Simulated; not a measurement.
# How the magnetic order of MnCuAs melts

MnCuAs in the tetragonal space group P4/nmm, a = 3.699 Å and c = 6.408 Å. Classical Heisenberg spins (512 of them), simulated by Monte Carlo with exchange couplings computed with PBEsol.

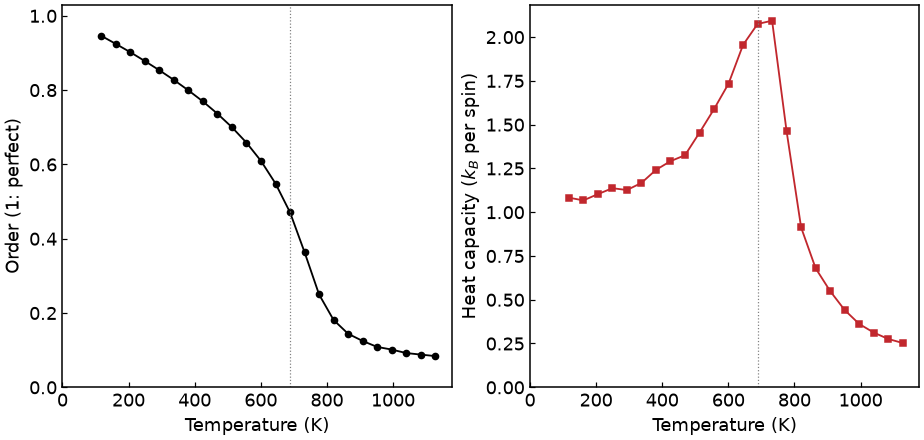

The heat capacity peaks near 688 K, where the antiferromagnetic order breaks down; the grid of temperatures makes this uncertain by some 44 K. Mean-field theory with the same couplings puts the transition at 974 K, about 40 % higher, because it leaves out the fluctuations of neighbouring spins. Couplings and temperature belong to the order that was computed; the real material may order differently. Above the peak a little order remains because the simulated piece of crystal is finite, and the scatter of the points is statistical. Towards low temperature the heat capacity tends to one k_B per spin, not to zero: the spins are classical vectors.

Run time: 53 min on 8 threads of Arm Neoverse N1, shared host (SCF, exchange couplings and bands, from a saved state, PBEsol, spin-polarised, MnCuAs, 6 atoms, k-mesh 10×10×6, cutoff 420 eV). The earlier runs whose files it reads are not counted.
